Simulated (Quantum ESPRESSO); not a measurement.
# SrCu2As2: which magnetic order is lowest

Wanted: the moments of SrCu2As2 and the energy of each order that was tried.

Program: Quantum ESPRESSO 7.5. Level of theory: PBE; plane waves with GBRV 1.5 PBE potentials, no spin-orbit coupling. Results are calculated unless marked as measured.

### Step 1. The starting structure

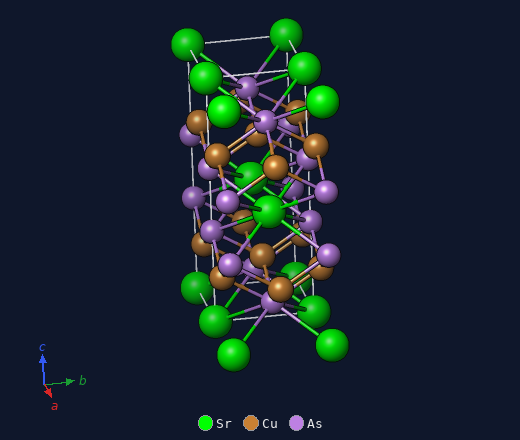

The cell as given, slightly off an axis (strontium green, copper orange, arsenic purple). 2×1×1 cells are drawn. This picture shows the conventional cell, with its axes. Some periodic images of atoms are drawn too.

The cell comes from Materials Project 2023-11-01, a database of computed structures, and need not be the stable phase.

### Step 2. Run 1 (ferro ++)

The signs are those of the starting moments on the seeded atoms, the atoms that are given a moment.

Contents of pw.in:

```
&CONTROL
  calculation = 'scf'
  prefix = 'pwscf'
  outdir = './tmp'
  pseudo_dir = './pseudo'
  disk_io = 'nowf'
/
&SYSTEM
  ibrav = 0
  celldm(1) = 8
  nat = 5
  ntyp = 3
  ecutwfc = 40
  ecutrho = 280
  nbnd = 39
  occupations = 'smearing'
  smearing = 'fd'
  degauss = 0.00367493
  nspin = 2
  starting_magnetization(1) = 0
  starting_magnetization(2) = 0.0263
  starting_magnetization(3) = 0
/
&ELECTRONS
  conv_thr = 1d-08
  electron_maxstep = 150
  mixing_beta = 0.3
/
ATOMIC_SPECIES
Sr     87.6200 sr_pbe_v1.uspp.F.UPF
Cu     63.5460 cu_pbe_v1.2.uspp.F.UPF
As     74.9216 as_pbe_v1.uspp.F.UPF
CELL_PARAMETERS alat
  -0.4943455160391    0.4943455160391    1.2781470177227
   0.4943455160391   -0.4943455160391    1.2781470177227
   0.4943455160391    0.4943455160391   -1.2781470177227
ATOMIC_POSITIONS crystal
Sr      0.0000000000    0.0000000000    0.0000000000
Cu      0.2500000000    0.7500000000    0.5000000000
Cu      0.7500000000    0.2500000000    0.5000000000
As      0.6297314300    0.6297314300    0.0000000000
As      0.3702685700    0.3702685700    0.0000000000
K_POINTS automatic
10 10 10 0 0 0
```

Run with:

```
$ OMP_NUM_THREADS=1 mpirun -n 8 pw.x -nk 8 -in pw.in > pw.out
```

The log of the run:

```text
Program PWSCF v.7.5 starts

     Message from routine setup:
     using ibrav=0 with symmetry is DISCOURAGED, use correct ibrav instead

     K-points division:     npool     =       8
     Subspace diagonalization in iterative solution of the eigenvalue problem:

     G-vector sticks info
     --------------------
     sticks:   dense  smooth     PW     G-vecs:    dense   smooth      PW
     Sum        2539    1459    513                50471    21921    4545

     Using Slab Decomposition

     bravais-lattice index     =            0
     lattice parameter (alat)  =       8.0000  a.u.
     unit-cell volume          =     639.6935 (a.u.)^3
     number of atoms/cell      =            5
     number of atomic types    =            3
     number of electrons       =        58.00
     number of Kohn-Sham states=           39
     kinetic-energy cutoff     =      40.0000  Ry
     charge density cutoff     =     280.0000  Ry
     scf convergence threshold =      1.0E-08
     mixing beta               =       0.3000
     number of iterations used =            8  plain     mixing
     Exchange-correlation= SLA  PW   PBE  PBE
                           (   1   4   3   4   0   0   0)

     celldm(1)=   8.000000  celldm(2)=   0.000000  celldm(3)=   0.000000
     celldm(4)=   0.000000  celldm(5)=   0.000000  celldm(6)=   0.000000

     crystal axes: (cart. coord. in units of alat)
               a(1) = (  -0.494346   0.494346   1.278147 )
               a(2) = (   0.494346  -0.494346   1.278147 )
               a(3) = (   0.494346   0.494346  -1.278147 )

     reciprocal axes: (cart. coord. in units 2 pi/alat)
               b(1) = (  0.000000  1.011438  0.391191 )
               b(2) = (  1.011438  0.000000  0.391191 )
               b(3) = (  1.011438  1.011438  0.000000 )

     PseudoPot. # 1 for Sr read from file:
     sr_pbe_v1.uspp.F.UPF
     Pseudo is Ultrasoft + core correction, Zval = 10.0
     Generated by new atomic code, or converted to UPF format
     Using radial grid of  883 points,  6 beta functions with:
                l(1) =   0
                l(2) =   0
                l(3) =   1
                l(4) =   1
                l(5) =   2
                l(6) =   2
     Q(r) pseudized with  6 coefficients,  rinner =    1.400   1.400   1.400
                                                       1.400   1.400

     PseudoPot. # 2 for Cu read from file:
     cu_pbe_v1.2.uspp.F.UPF
     Pseudo is Ultrasoft + core correction, Zval = 19.0
     Generated by new atomic code, or converted to UPF format
     Using radial grid of  867 points,  6 beta functions with:
                l(1) =   0
                l(2) =   0
                l(3) =   1
                l(4) =   1
                l(5) =   2
                l(6) =   2
     Q(r) pseudized with  8 coefficients,  rinner =    1.150   1.150   1.150
                                                       1.150   1.150

     PseudoPot. # 3 for As read from file:
     as_pbe_v1.uspp.F.UPF
     Pseudo is Ultrasoft + core correction, Zval =  5.0
     Generated by new atomic code, or converted to UPF format
     Using radial grid of  875 points,  6 beta functions with:
                l(1) =   0
                l(2) =   0
                l(3) =   1
                l(4) =   1
                l(5) =   2
                l(6) =   2
     Q(r) pseudized with  8 coefficients,  rinner =    1.300   1.300   1.300
                                                       1.300   1.300

     atomic species   valence    mass     pseudopotential
     Sr               10.00    87.62000     Sr( 1.00)
     Cu               19.00    63.54600     Cu( 1.00)
     As                5.00    74.92160     As( 1.00)

     Starting magnetic structure
     atomic species   magnetization
     Sr              0.000
     Cu              0.026
     As              0.000

     16 Sym. Ops., with inversion, found

   Cartesian axes

     site n.     atom                  positions (alat units)
         1        Sr     tau(   1) = (   0.0000000   0.0000000   0.0000000  )
         2        Cu     tau(   2) = (   0.4943455  -0.0000000   0.6390735  )
         3        Cu     tau(   3) = (  -0.0000000   0.4943455   0.6390735  )
         4        As     tau(   4) = (  -0.0000000  -0.0000000   1.6097787  )
         5        As     tau(   5) = (  -0.0000000  -0.0000000   0.9465153  )

     number of k points=   102  Fermi-Dirac smearing, width (Ry)=  0.0037

     Number of k-points >= 100: set verbosity='high' to print them.

     Dense  grid:    50471 G-vectors     FFT dimensions: (  64,  64,  64)

     Smooth grid:    21921 G-vectors     FFT dimensions: (  48,  48,  48)

     Generating pointlists ...
     new r_m :   0.3192 (alat units)  2.5535 (a.u.) for type    1
     new r_m :   0.2401 (alat units)  1.9211 (a.u.) for type    2
     new r_m :   0.2401 (alat units)  1.9211 (a.u.) for type    3

     Initial potential from superposition of free atoms

     starting charge      55.9658, renormalised to      58.0000

     negative rho (up, down):  3.304E-02 3.304E-02
     Starting wfcs are   47 randomized atomic wfcs

     Self-consistent Calculation

     iteration #  1     ecut=    40.00 Ry     beta= 0.30
     Davidson diagonalization with overlap
     ethr =  1.00E-02,  avg # of iterations =  3.4

     negative rho (up, down):  3.246E-02 3.247E-02

     total energy              =    -957.86404238 Ry
     estimated scf accuracy    <       2.28871661 Ry

     total magnetization       =     0.32 Bohr mag/cell
     absolute magnetization    =     0.41 Bohr mag/cell

     iteration #  2     ecut=    40.00 Ry     beta= 0.30
     Davidson diagonalization with overlap
     ethr =  3.95E-03,  avg # of iterations =  2.9

     negative rho (up, down):  3.232E-02 3.233E-02

     total energy              =    -958.36834980 Ry
     estimated scf accuracy    <       0.93992310 Ry

     total magnetization       =     0.04 Bohr mag/cell
     absolute magnetization    =     0.11 Bohr mag/cell

     iteration #  3     ecut=    40.00 Ry     beta= 0.30
     Davidson diagonalization with overlap
     ethr =  1.62E-03,  avg # of iterations =  1.4

     negative rho (up, down):  3.233E-02 3.233E-02

     total energy              =    -958.41980250 Ry
     estimated scf accuracy    <       0.08017481 Ry

     total magnetization       =     0.09 Bohr mag/cell
     absolute magnetization    =     0.15 Bohr mag/cell

     [... further iterations left out ...]

     iteration # 13     ecut=    40.00 Ry     beta= 0.30
     Davidson diagonalization with overlap
     ethr =  1.22E-10,  avg # of iterations =  8.3

     negative rho (up, down):  3.283E-02 3.283E-02

     total energy              =    -958.43951231 Ry
     estimated scf accuracy    <       0.00000015 Ry

     total magnetization       =    -0.00 Bohr mag/cell
     absolute magnetization    =     0.00 Bohr mag/cell

     iteration # 14     ecut=    40.00 Ry     beta= 0.30
     Davidson diagonalization with overlap
     ethr =  1.22E-10,  avg # of iterations =  1.5

     negative rho (up, down):  3.283E-02 3.283E-02

     total energy              =    -958.43951232 Ry
     estimated scf accuracy    <       0.00000005 Ry

     total magnetization       =     0.00 Bohr mag/cell
     absolute magnetization    =     0.00 Bohr mag/cell

     iteration # 15     ecut=    40.00 Ry     beta= 0.30
     Davidson diagonalization with overlap
     ethr =  8.63E-11,  avg # of iterations =  1.2

     negative rho (up, down):  3.283E-02 3.283E-02

     total energy              =    -958.43951232 Ry
     estimated scf accuracy    <       0.00000003 Ry

     total magnetization       =     0.00 Bohr mag/cell
     absolute magnetization    =     0.00 Bohr mag/cell

     iteration # 16     ecut=    40.00 Ry     beta= 0.30
     Davidson diagonalization with overlap
     ethr =  5.34E-11,  avg # of iterations =  2.8

     negative rho (up, down):  3.283E-02 3.283E-02

     Magnetic moment per site  (integrated on atomic sphere of radius R)
     atom   1 (R=0.319)  charge=  8.2830  magn= -0.0000
     atom   2 (R=0.240)  charge= 17.6015  magn=  0.0000
     atom   3 (R=0.240)  charge= 17.6015  magn=  0.0000
     atom   4 (R=0.240)  charge=  2.7278  magn=  0.0000
     atom   5 (R=0.240)  charge=  2.7278  magn=  0.0000

     End of self-consistent calculation

     Number of k-points >= 100: set verbosity='high' to print the bands.

     the Fermi energy is    10.8172 ev

!    total energy              =    -958.43951233 Ry
     estimated scf accuracy    <          2.0E-09 Ry
     smearing contrib. (-TS)   =      -0.00129162 Ry
     internal energy E=F+TS    =    -958.43822071 Ry

     The total energy is F=E-TS. E is the sum of the following terms:
     one-electron contribution =    -818.95679663 Ry
     hartree contribution      =     434.69863661 Ry
     xc contribution           =    -159.21370689 Ry
     ewald contribution        =    -414.96635381 Ry

     total magnetization       =     0.00 Bohr mag/cell
     absolute magnetization    =     0.00 Bohr mag/cell

     convergence has been achieved in  16 iterations

=------------------------------------------------------------------------------=
   JOB DONE.
=------------------------------------------------------------------------------=
```

The job ended after 93 s (8 MPI ranks of Intel Xeon 6975P-C (Granite Rapids), shared host; peak memory 1.4 GiB).

The spin moment in the atom's sphere vanishes on all atoms.

Numbers from this step:

```yaml
smearing_term_ts: 0.01757 eV
magnetization: 0 μB
absolute_magnetization: 0 μB
final_state: non-magnetic
```

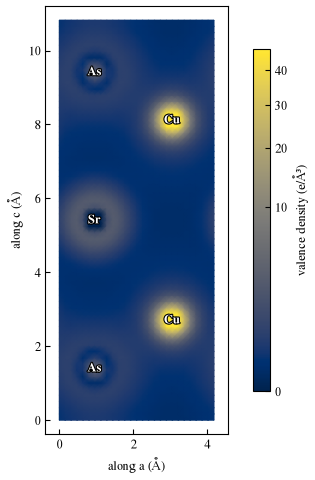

Valence density in the ac plane of the conventional cell at fractional y = 0.000, with atoms of Sr and Cu and As within 0.2 Å of it. It is the smooth field of the valence electrons, not physical close to the nuclei. The map starts off the cell's origin, so that atoms lie inside it. The colour scale is stretched toward low values.

### Step 3. Start 2: antiferro +−

pw.in: that of step 2 with these lines changed.

```diff
@@ -11,3 +11,3 @@
   nat = 5
-  ntyp = 3
+  ntyp = 4
   ecutwfc = 40
@@ -21,3 +21,4 @@
   starting_magnetization(2) = 0.0263
-  starting_magnetization(3) = 0
+  starting_magnetization(3) = -0.0263
+  starting_magnetization(4) = 0
 /
@@ -30,3 +31,4 @@
 Sr     87.6200 sr_pbe_v1.uspp.F.UPF
-Cu     63.5460 cu_pbe_v1.2.uspp.F.UPF
+Cu1    63.5460 cu_pbe_v1.2.uspp.F.UPF
+Cu2    63.5460 cu_pbe_v1.2.uspp.F.UPF
 As     74.9216 as_pbe_v1.uspp.F.UPF
@@ -38,4 +40,4 @@
 Sr      0.0000000000    0.0000000000    0.0000000000
-Cu      0.2500000000    0.7500000000    0.5000000000
-Cu      0.7500000000    0.2500000000    0.5000000000
+Cu1     0.2500000000    0.7500000000    0.5000000000
+Cu2     0.7500000000    0.2500000000    0.5000000000
 As      0.6297314300    0.6297314300    0.0000000000
```

The log of the run:

```text
[banner, memory and clock lines left out]
Program PWSCF v.7.5 starts

     Message from routine setup:
     using ibrav=0 with symmetry is DISCOURAGED, use correct ibrav instead

     bravais-lattice index     =            0
     lattice parameter (alat)  =       8.0000  a.u.
     unit-cell volume          =     639.6935 (a.u.)^3
     number of atoms/cell      =            5
     number of atomic types    =            4
     number of electrons       =        58.00
     number of Kohn-Sham states=           39
     kinetic-energy cutoff     =      40.0000  Ry
     charge density cutoff     =     280.0000  Ry
     scf convergence threshold =      1.0E-08
     mixing beta               =       0.3000
     number of iterations used =            8  plain     mixing
     Exchange-correlation= SLA  PW   PBE  PBE
                           (   1   4   3   4   0   0   0)

     celldm(1)=   8.000000  celldm(2)=   0.000000  celldm(3)=   0.000000
     celldm(4)=   0.000000  celldm(5)=   0.000000  celldm(6)=   0.000000

     crystal axes: (cart. coord. in units of alat)
               a(1) = (  -0.494346   0.494346   1.278147 )
               a(2) = (   0.494346  -0.494346   1.278147 )
               a(3) = (   0.494346   0.494346  -1.278147 )

     reciprocal axes: (cart. coord. in units 2 pi/alat)
               b(1) = (  0.000000  1.011438  0.391191 )
               b(2) = (  1.011438  0.000000  0.391191 )
               b(3) = (  1.011438  1.011438  0.000000 )

     PseudoPot. # 1 for Sr read from file:
     sr_pbe_v1.uspp.F.UPF
     Pseudo is Ultrasoft + core correction, Zval = 10.0

     PseudoPot. # 2 for Cu read from file:
     cu_pbe_v1.2.uspp.F.UPF
     Pseudo is Ultrasoft + core correction, Zval = 19.0

     PseudoPot. # 3 for Cu read from file:
     cu_pbe_v1.2.uspp.F.UPF
     Pseudo is Ultrasoft + core correction, Zval = 19.0

     PseudoPot. # 4 for As read from file:
     as_pbe_v1.uspp.F.UPF
     Pseudo is Ultrasoft + core correction, Zval =  5.0

     atomic species   valence    mass     pseudopotential
     Sr               10.00    87.62000     Sr( 1.00)
     Cu1              19.00    63.54600     Cu( 1.00)
     Cu2              19.00    63.54600     Cu( 1.00)
     As                5.00    74.92160     As( 1.00)

     Starting magnetic structure
     atomic species   magnetization
     Sr              0.000
     Cu1             0.026
     Cu2            -0.026
     As              0.000

      8 Sym. Ops. (no inversion) found

   Cartesian axes

     site n.     atom                  positions (alat units)
         1        Sr     tau(   1) = (   0.0000000   0.0000000   0.0000000  )
         2        Cu1    tau(   2) = (   0.4943455  -0.0000000   0.6390735  )
         3        Cu2    tau(   3) = (  -0.0000000   0.4943455   0.6390735  )
         4        As     tau(   4) = (  -0.0000000  -0.0000000   1.6097787  )
         5        As     tau(   5) = (  -0.0000000  -0.0000000   0.9465153  )

     number of k points=   102  Fermi-Dirac smearing, width (Ry)=  0.0037

     Number of k-points >= 100: set verbosity='high' to print them.

     Dense  grid:    50471 G-vectors     FFT dimensions: (  64,  64,  64)

     Smooth grid:    21921 G-vectors     FFT dimensions: (  48,  48,  48)

     Generating pointlists ...
     new r_m :   0.3192 (alat units)  2.5535 (a.u.) for type    1
     new r_m :   0.2401 (alat units)  1.9211 (a.u.) for type    2
     new r_m :   0.2401 (alat units)  1.9211 (a.u.) for type    3
     new r_m :   0.2401 (alat units)  1.9211 (a.u.) for type    4

     Initial potential from superposition of free atoms

     starting charge      55.9658, renormalised to      58.0000

     negative rho (up, down):  3.304E-02 3.304E-02
     Starting wfcs are   47 randomized atomic wfcs

     Self-consistent Calculation

     iteration #  1     ecut=    40.00 Ry     beta= 0.30
     Davidson diagonalization with overlap
     ethr =  1.00E-02,  avg # of iterations =  3.4

     negative rho (up, down):  3.247E-02 3.246E-02

     total energy              =    -957.88307187 Ry
     estimated scf accuracy    <       2.24308242 Ry

     total magnetization       =    -0.00 Bohr mag/cell
     absolute magnetization    =     0.34 Bohr mag/cell

     iteration #  2     ecut=    40.00 Ry     beta= 0.30
     Davidson diagonalization with overlap
     ethr =  3.87E-03,  avg # of iterations =  2.5

     negative rho (up, down):  3.233E-02 3.232E-02

     total energy              =    -958.37392835 Ry
     estimated scf accuracy    <       0.88491953 Ry

     total magnetization       =    -0.00 Bohr mag/cell
     absolute magnetization    =     0.11 Bohr mag/cell

     [... further iterations left out ...]

     iteration # 14     ecut=    40.00 Ry     beta= 0.30
     Davidson diagonalization with overlap
     ethr =  4.23E-11,  avg # of iterations =  9.0

     negative rho (up, down):  3.283E-02 3.283E-02

     total energy              =    -958.43951228 Ry
     estimated scf accuracy    <       0.00000036 Ry

     total magnetization       =     0.00 Bohr mag/cell
     absolute magnetization    =     0.00 Bohr mag/cell

     iteration # 15     ecut=    40.00 Ry     beta= 0.30
     Davidson diagonalization with overlap
     ethr =  4.23E-11,  avg # of iterations =  3.9

     negative rho (up, down):  3.283E-02 3.283E-02

     Magnetic moment per site  (integrated on atomic sphere of radius R)
     atom   1 (R=0.319)  charge=  8.2830  magn= -0.0000
     atom   2 (R=0.240)  charge= 17.6015  magn= -0.0000
     atom   3 (R=0.240)  charge= 17.6015  magn=  0.0000
     atom   4 (R=0.240)  charge=  2.7278  magn=  0.0000
     atom   5 (R=0.240)  charge=  2.7278  magn=  0.0000

     End of self-consistent calculation

     Number of k-points >= 100: set verbosity='high' to print the bands.

     the Fermi energy is    10.8172 ev

!    total energy              =    -958.43951232 Ry
     estimated scf accuracy    <          8.4E-09 Ry
     smearing contrib. (-TS)   =      -0.00129162 Ry
     internal energy E=F+TS    =    -958.43822071 Ry

     The total energy is F=E-TS. E is the sum of the following terms:
     one-electron contribution =    -818.95287046 Ry
     hartree contribution      =     434.69432160 Ry
     xc contribution           =    -159.21331804 Ry
     ewald contribution        =    -414.96635381 Ry

     total magnetization       =     0.00 Bohr mag/cell
     absolute magnetization    =     0.00 Bohr mag/cell

     convergence has been achieved in  15 iterations
```

It took 97 s on 8 MPI ranks; peak memory 1.4 GiB.

The spin moment in the atom's sphere vanishes on all atoms.

Numbers from this step:

```yaml
smearing_term_ts: 0.01757 eV
magnetization: 0 μB
absolute_magnetization: 0 μB
final_state: non-magnetic
```

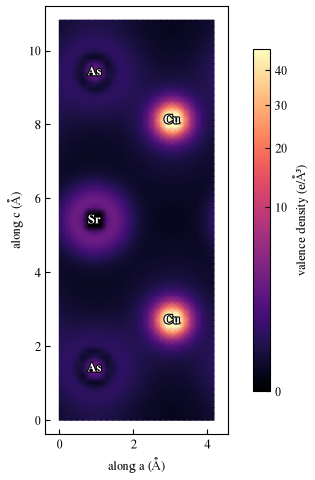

Valence density in the ac plane of the conventional cell at fractional y = 0.000, with atoms of Sr and Cu and As within 0.2 Å of it. It is the smooth field of the valence electrons, not physical close to the nuclei. The map starts off the cell's origin, so that atoms lie inside it. The colour scale is stretched toward low values.

(Part 1 of 2 ends here.)

[Logs and program files are shortened in this print: banners, set-up blocks, solver, clock and traceback lines can be left out without a mark of their own.]

[Logs are printed without paths, hosts, clocks, repeated set-up lines and the standing remarks that a program may print on its own settings, such as how far it seeks lower states.]

[Hosts, paths, dates, database ids (printed as entryN), source tags and the programs' standing remarks are cut or masked in the printed files.]

[Where a cell is said to come from a database of computed structures, the database is the Materials Project.]
